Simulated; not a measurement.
# InSe: field-gradient calculation

System: InSe (4 atoms in the cell).
Method: DFT, PBE, PAW with the program's default frozen-core files, scalar-relativistic, no spin polarisation.

The structure derives from an entry of the Crystallography Open Database. It belongs to a series of runs on one base structure; here: equal xx and yy strain of +1 %, PAW files.

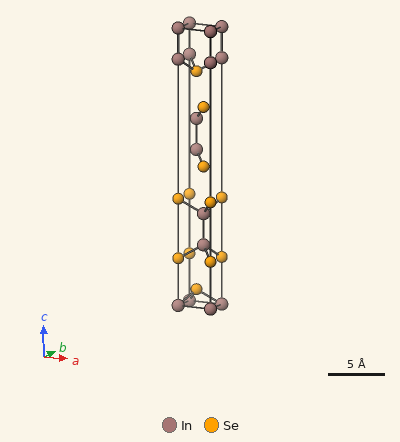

**Figure 1.** The input geometry (ball-and-stick view of the cell 3 times as large as that of the calculation, set on its symmetry axes, seen at an oblique angle).

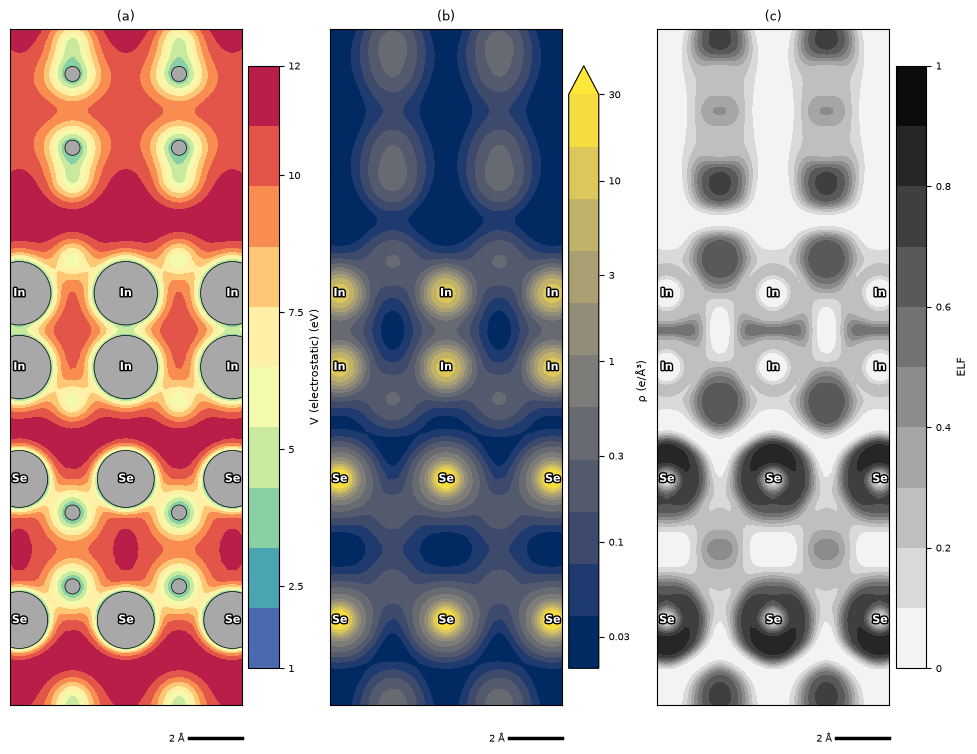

**Figure 2.** (a) electrostatic potential (local pseudopotential plus Hartree) felt by an electron; (b) valence charge density (pseudo); (c) ELF on the (010) plane of the conventional cell. Grey discs, where drawn, cover atomic cores. The section cuts through In and Se sites. In–In (2.80 Å): the density is about 0.33 e/Å³ at the midpoint; the ELF is about 0.55 at the midpoint. Away from the nuclei the density in this plane falls to 0.007 e/Å³ at its lowest. Outside the cores the potential energy rises away from the atoms and is highest about 2.0 Å from the nearest atoms; outside the discs it spans about 10 eV, and its zero is arbitrary. Core electrons are frozen (PAW), so the fields are smoothed inside the atomic spheres.

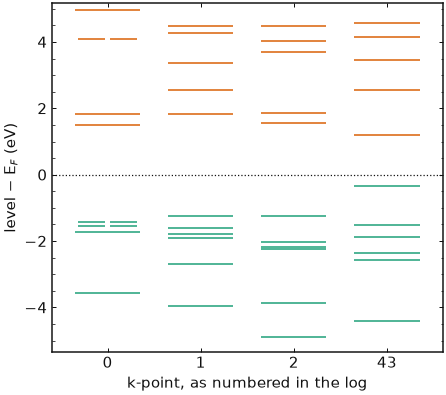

**Figure 3.** Kohn–Sham levels near the Fermi level (dotted) at the few k-points that the log prints; levels within 0.02 eV of each other stand side by side. Among these points the highest filled and lowest empty levels are 1.55 eV apart; the gap on the full mesh, 0.66 eV, has an edge at a point that isn't printed.

The input and output of the run follow.

Input:
```yaml
crystal:
  lattice:
    - [2.0199996468, 1.1662473399, 8.31667]
    - [-2.0199996468, 1.1662473399, 8.31667]
    - [0.0, -2.3324946797, 8.31667]
  atoms:
    - { symbol: In, position: [0.0, 0.0, 0.0] }
    - { symbol: In, position: [0.1122, 0.1122, 0.1122] }
    - { symbol: Se, position: [0.6155, 0.6155, 0.6155] }
    - { symbol: Se, position: [0.83, 0.83, 0.83] }
kpoints:
  mp_grid: { grid: [7, 7, 7] }
scf:
  occupations: { method: fermi_dirac, width: 0.01 }
hamiltonian:
  xc: pbe
  pseudopotentials: { kind: paw }
output:
  forces: true
  stress: true
  eigenvalues: true
  efg: { contact_densities: true }
  write_density: true
  write_potential: true
  elf: true
  volumetric_format: npy
```

Launch command:
```bash
dft run input.yaml --threads 1 --pin off --max-ram 4096MiB --backend cpu --events-out ev --progress --plain --runs-dir out
```

What the program printed:
```
basis.fft_grid_basis auto: the FFT boxes are laid along the combinations [[1, -1, 0], [0, 1, 0], [0, -1, 1]] of the cell's own vectors, 4.040, 8.638 and 4.040 Å long. The dense box has 30×60×30 points. Along the cell's own vectors, as sized, it would have 60×60×60, 4.00 times as many. Of the 6 symmetry operations that the crystal satisfies within crystal.symmetry.tolerance (time reversal apart; of a slab, those that keep its plane) the dense box along the cell's own vectors carries 6, and the one as laid loses 4 of those. basis.fft_grid_basis: typed keeps the cell's own vectors: state it where this run's energies or levels are differenced outside the engine with another run's, or held beside a run that keeps those vectors. Those combinations have planes normal to reciprocal vector 3, as the cell's own vectors have. Each planar average written beside output.write_density, output.write_potential has a row for each plane of the box: 30. The volumetric files lie along those combinations, not along the cell's own vectors: a cube or XSF file states them, and fields.json those of NumPy files.
In: output.efg is read without spin–orbit coupling, which moves field gradients at and beside such atoms by some per cent and up to a factor of two; PAW files take it under magnetization.noncollinear and magnetization.spin_orbit
Engine: dft, x86_64-unknown-linux-gnu
Pseudopotentials: kind: paw
Pseudopotential: In, paw, valence charge 13, recommended cutoff 420 eV (normal), In.paw
Pseudopotential: Se, paw, valence charge 16, recommended cutoff 420 eV (normal), Se.paw
Functional definition: PBE
  parameter kappa = 0.804
  parameter beta = 0.06672455060314922
  exchange = pbe_x(kappa = kappa, mu = beta*pi^2/3)
  correlation = pbe_c(beta = beta)
Crystal: 4 atoms, lattice volume = 117.555 Å³
Basis set: ecut = 420 eV, 2295 PW (Γ), FFT grids on a1−a2, a2, −a2+a3, exchange–correlation on 60×120×60 points (8 copies of the dense FFT grid, shifted against one another)
Bands: 35, of which v1, the nominal top of the filled ones, is band 29 counted from 1 (28 counted from 0)
Symmetry: 6 space group operations
Space group: R3m (ITA 160), of the structure as read, at distance tolerance 4.9e-5 Å
k-points: 44 of 343 (time reversal used)
Non-local potential: In, projectors of the file, l = 0: 2, l = 1: 2, l = 2: 2, l = 3: 2
Non-local potential: Se, projectors of the file, l = 0: 2, l = 1: 2, l = 2: 3, l = 3: 1
PAW form: soft (Blöchl's): semilocal exchange-correlation on the pseudo side does not see the compensation charge
PAW one-centre angular grid: In, 590 points (default); XC on 64 Gauss nodes
PAW one-centre angular grid: Se, 590 points (default); XC on 64 Gauss nodes
Initial density: superposition of atomic densities (neutral atoms: chi_scale 0, normalization atom), corrected by the library's trained network
Initial wavefunctions: pseudopotential atomic-orbital guess
Functional: x = pbe(κ = 0.804, μ = 0.2195149727645171), c = pbe(β = 0.06672455060314922)
SCF iter   1: F=—  HF=-22135.890652 eV  |F-HF|=—  |Δ(HF+E_count)|=         —  Δρ=1.63e-3  dr2=8.16e-3  ethr=1.77e-3  ⟨swp⟩=7.2  Hψ=6435  notcnv=0
preconditioner: auto → Resta (q_TF=auto, 2.425 Å⁻¹)  ε∞=3.3  [insulator: Δε(μ)=0.662 eV  Ē_g=13.924 eV  σ=0.010 eV  W_gap=1.00  n_scr=30 (ndim 8)  ℏωp=21.1 eV  f_vac=0.085  D(μ)=0.00/eV (n_scr^D=0)  ε∞_Penn≈3.3]
SCF iter   2: F=—  HF=-22135.886925 eV  |F-HF|=—  |Δ(HF+E_count)|=   3.73e-3  Δρ=7.80e-4  dr2=6.21e-4  ethr=1.41e-5  ⟨swp⟩=2.9  Hψ=3019  notcnv=0  defer=50
SCF iter   3: F=—  HF=-22135.886961 eV  |F-HF|=—  |Δ(HF+E_count)|=   3.56e-5  Δρ=3.80e-4  dr2=1.62e-4  ethr=1.07e-6  ⟨swp⟩=2.0  Hψ=2490  notcnv=0  defer=50
SCF iter   4: F=—  HF=-22135.887058 eV  |F-HF|=—  |Δ(HF+E_count)|=   9.69e-5  Δρ=1.17e-4  dr2=1.98e-5  ethr=2.79e-7  ⟨swp⟩=2.0  Hψ=2063  notcnv=0  defer=50
SCF iter   5: F=—  HF=-22135.887075 eV  |F-HF|=—  |Δ(HF+E_count)|=   1.70e-5  Δρ=2.80e-5  dr2=1.90e-6  ethr=3.41e-8  ⟨swp⟩=2.0  Hψ=2766  notcnv=0  defer=50
SCF iter   6: F=—  HF=-22135.887076 eV  |F-HF|=—  |Δ(HF+E_count)|=   1.12e-6  Δρ=8.28e-6  dr2=1.16e-7  ethr=3.28e-9  ⟨swp⟩=2.0  Hψ=2766  notcnv=0  defer=50
SCF iter   7: F=-22135.887076 eV  HF=-22135.887076 eV  |F-HF|=2.09e-9  |Δ(HF+E_count)|=   1.69e-7  Δρ=2.53e-6  dr2=8.26e-9  ethr=1.72e-10  ⟨swp⟩=12.8  Hψ=10144  notcnv=0
SCF 1 converged in 7 iterations: F = -22135.887076 eV  dr2 = 8.26e-9
  greatest PAW one-centre occupation: 1.000 electrons in one spin orbital (limit 2), on the Se atom at site 3 (counted from 0), in its partial waves of l = 2
SCF converged after 7 iterations
Free energy (F): -22135.887076 eV
Harris-Foulkes:  -22135.887076 eV  (|F-HF|=2.09e-9)
Internal energy: -22135.887076 eV  (E = F + TS)
E sigma→0 (E₀):  -22135.887076 eV
Fermi energy:    7.428737 eV
--- Per-component energies (eV) ---
  E_band       = -914.885998
  E_kinetic    = 722.392019
  E_local      = -7891.340986  (includes V_loc(G=0)·N_el)
  E_nonlocal   = -457.062226
  E_hartree    = 3637.352710
  E_xc         = -638.640855
  E_vxc        = -394.384994  (∫ρ·V_xc dr)
  E_paw        = -12132.681590  (= ΣΔE_a)
  E_vpaw       = -169.197289  (= ΣTr[D̂ρ^β])
  E_aug_tail   = -0.001157  (compensation charges beyond the density's cutoff)
  E_ewald      = -5375.904992
  E_smearing   = -0.000000  (= −TS)
  E_closure    = 0.000000  (closes the sum)
  Σ components = -22135.887076   (vs F -22135.887076, Δ=0.00e0)
--- Forces (eV/Å), atoms counted from 1 ---
  atom   1  In     0.00000000     0.00000000     0.05169796
  atom   2  In     0.00000000    -0.00000000    -0.05001086
  atom   3  Se     0.00000000    -0.00000000    -0.02151189
  atom   4  Se     0.00000000     0.00000000     0.01983895
  max |Σ_I F_I| component: 1.42e-5 eV/Å
--- Stress (GPa, compression-positive) ---
        1.780279       0.000000      -0.000000
        0.000000       1.780279       0.000000
        0.000000       0.000000       1.795392
  P = ⅓ Tr σ = 1.7853 GPa (17.853 kbar)
--- PAW observables at the nuclei: V_zz in 10²¹ V/m², potentials from the cell's mean, atoms counted from 1 ---
  atom   1  In V_zz =   -10.668421   η = 0.0000   by run symmetry: allowed
            electrostatic potential = -7935.887478 V   contact ρ = 1133019.704994 e/Å³
  atom   2  In V_zz =   -10.697035   η = 0.0000   by run symmetry: allowed
            electrostatic potential = -7935.887676 V   contact ρ = 1133019.709986 e/Å³
  atom   3  Se V_zz =    -6.501420   η = 0.0000   by run symmetry: allowed
            electrostatic potential = -4709.873581 V   contact ρ = 262887.588303 e/Å³
  atom   4  Se V_zz =    -6.923025   η = 0.0000   by run symmetry: allowed
            electrostatic potential = -4709.871815 V   contact ρ = 262887.396796 e/Å³
--- Band table (eV; the first three rows and the last of 44) ---
  k-point 0: bands = ["-40.2251", "-40.2251", "-40.2221", "-40.2221", "-40.1966", "-40.1966", "-40.1950", "-40.1950", "-40.1861", "-40.1849", "-7.5655", "-7.3812", "-7.3812", "-7.2993", "-7.2993", "-7.2903", "-7.2903", "-7.1170", "-7.1170", "-7.0914", "-6.2582", "-5.8084", "0.9379", "3.8660", "5.6956", "5.8795", "5.8795", "6.0119", "6.0119", "8.9305", "9.2693", "11.5081", "11.5081", "12.3840", "12.6379"]
  k-point 1: bands = ["-40.2251", "-40.2251", "-40.2221", "-40.2220", "-40.1966", "-40.1966", "-40.1950", "-40.1950", "-40.1861", "-40.1849", "-7.5672", "-7.4465", "-7.3787", "-7.3684", "-7.2954", "-7.2860", "-7.2805", "-7.1497", "-7.1186", "-7.0386", "-6.0483", "-5.6366", "1.0777", "3.4598", "4.7468", "5.5344", "5.6385", "5.8134", "6.1714", "9.2467", "9.9694", "10.7861", "11.6844", "11.9081", "12.8130"]
  k-point 2: bands = ["-40.2251", "-40.2250", "-40.2221", "-40.2219", "-40.1966", "-40.1966", "-40.1950", "-40.1950", "-40.1860", "-40.1848", "-7.6139", "-7.5067", "-7.4881", "-7.3771", "-7.3066", "-7.2562", "-7.2538", "-7.1687", "-7.1220", "-6.9886", "-5.5707", "-5.2441", "1.2462", "2.5395", "3.5606", "5.2040", "5.2640", "5.3906", "6.1770", "8.9755", "9.2772", "11.1312", "11.4712", "11.8962", "13.5951"]
  k-point 43: bands = ["-40.2251", "-40.2251", "-40.2221", "-40.2220", "-40.1966", "-40.1966", "-40.1950", "-40.1950", "-40.1861", "-40.1849", "-7.5665", "-7.4381", "-7.3789", "-7.3785", "-7.2954", "-7.2858", "-7.2805", "-7.1535", "-7.1185", "-7.0384", "-5.9329", "-5.7635", "1.3431", "3.0272", "4.8462", "5.0588", "5.5630", "5.9001", "7.0905", "8.6360", "9.9896", "10.8704", "11.5744", "12.0045", "13.2094"]
```

File rho_z.tsv:
```
# z_ang	rho[e/angstrom^3]
# format = dft-planar-average/11
# lattice	2.019999647	1.166247340	8.316670000
# lattice	-2.019999647	1.166247340	8.316670000
# lattice	0.000000000	-2.332494680	8.316670000
# sites	4
# site	49	0.000000000	0.000000000	0.000000000
# site	49	0.000000000	0.000000000	2.799391122
# site	34	0.000000000	0.000000000	15.356731155
# site	34	0.000000000	0.000000000	20.708508300
0.000000	6.851633e-1
0.287919	6.913898e-1
0.575838	6.754026e-1
0.863757	6.290460e-1
1.151675	5.543402e-1
1.439594	4.619924e-1
1.727513	3.664241e-1
2.015432	2.805469e-1
2.303351	2.124495e-1
2.591270	1.651856e-1
2.879188	1.381221e-1
3.167107	1.278816e-1
3.455026	1.316553e-1
3.742945	1.513939e-1
4.030864	1.949292e-1
4.318783	2.747975e-1
4.606701	3.981977e-1
4.894620	5.436188e-1
5.182539	6.530025e-1
5.470458	6.737446e-1
5.758377	6.164342e-1
6.046296	5.526530e-1
6.334214	5.526676e-1
6.622133	6.317921e-1
6.910052	7.414956e-1
7.197971	8.071417e-1
7.485890	7.937241e-1
7.773809	7.345062e-1
8.061727	6.867563e-1
8.349646	6.750742e-1
```

File v_z.tsv:
```
# z_ang	v_es[eV]	v_tot[eV]
# format = dft-planar-average/11
# xc	pbe
# density_cutoff_ev	1680
# datasets	In=:simpson_from_first_knot:soft	Se=:simpson_from_first_knot:soft
# lattice	2.019999647	1.166247340	8.316670000
# lattice	-2.019999647	1.166247340	8.316670000
# lattice	0.000000000	-2.332494680	8.316670000
# sites	4
# site	49	0.000000000	0.000000000	0.000000000
# site	49	0.000000000	0.000000000	2.799391122
# site	34	0.000000000	0.000000000	15.356731155
# site	34	0.000000000	0.000000000	20.708508300
0.000000	1.207271e0	-9.492300e0
0.287919	1.278187e0	-9.279643e0
0.575838	1.648376e0	-8.666495e0
0.863757	2.228284e0	-7.744805e0
1.151675	2.913633e0	-6.638979e0
1.439594	3.684983e0	-5.397271e0
1.727513	4.556589e0	-4.040738e0
2.015432	5.488844e0	-2.648777e0
2.303351	6.398889e0	-1.332061e0
2.591270	7.190906e0	-2.045498e-1
2.879188	7.786196e0	6.269969e-1
3.167107	8.131924e0	1.088504e0
3.455026	8.246680e0	1.202443e0
3.742945	8.228287e0	1.083371e0
4.030864	8.168882e0	8.486989e-1
4.318783	8.072690e0	5.251818e-1
4.606701	7.887174e0	6.752270e-2
4.894620	7.547071e0	-5.761451e-1
5.182539	7.064919e0	-1.364252e0
5.470458	6.542674e0	-2.173086e0
5.758377	6.060243e0	-2.922213e0
6.046296	5.612551e0	-3.626448e0
6.334214	5.128312e0	-4.362313e0
6.622133	4.583494e0	-5.162716e0
6.910052	4.039110e0	-5.972875e0
7.197971	3.529369e0	-6.733649e0
7.485890	3.014185e0	-7.453906e0
7.773809	2.455119e0	-8.167950e0
8.061727	1.888152e0	-8.834985e0
8.349646	1.434191e0	-9.317509e0
```

Results in brief:

| quantity | value |
| --- | --- |
| outcome | converged |
| space group (tolerance 0.01 Å) | R3m (160) |
| electrons treated | 58 |
| free energy | −22135.8871 eV |
| Fermi energy | 7.429 eV |
| gap on the k-point mesh | 0.66 eV |
| pressure | 1.79 GPa |
| field gradient V_zz (10²¹ V/m²) | In −10.67, In −10.70, Se −6.50, Se −6.92 |
| largest force (length of the vector) | 0.052 eV/Å |
| hardware | 1 thread of Intel Xeon @ 2.90GHz (Ice Lake), 64 GiB of memory available, shared host |
| wall time | 20 s |
| peak memory | 0.51 GiB |

Notes:

The program warns: the field gradients leave out spin–orbit coupling.
